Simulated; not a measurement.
# Structure of YPt

YPt in the orthorhombic space group Pnma; a = 6.911 Å, b = 4.505 Å and c = 5.497 Å. This is the relaxed structure, by PBEsol.

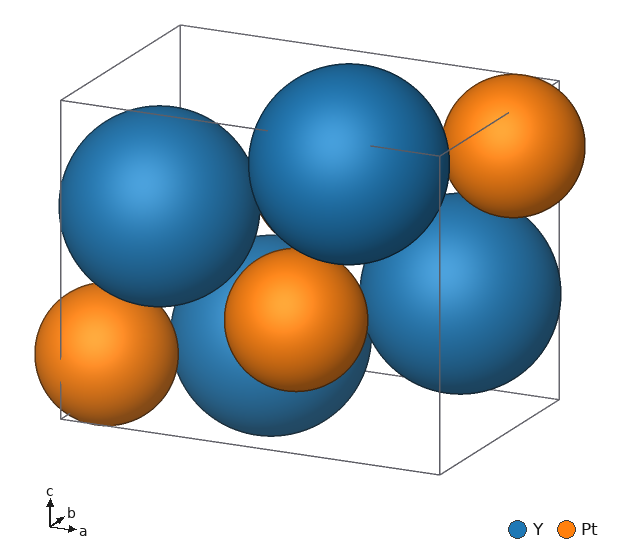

Balls are drawn so that nearest neighbours touch.

Around each Y lie eight Y and seven Pt, seven at 2.85–2.98 Å and eight at 3.66–3.71 Å. Each Pt has seven Y neighbours, one at 2.85 Å and six at 2.95–2.98 Å.

With 4 formula units in a cell of 171.1 Å³ the density is 11.02 g/cm³. The structure is taken as given: this run doesn't tell whether it is the form that the compound takes at room conditions.

Measured cost: 92 s on 4 threads of Arm Neoverse V1, shared host (cell relaxation, PBEsol, YPt, 8 atoms, k-mesh 4×8×6, cutoff 420 eV).
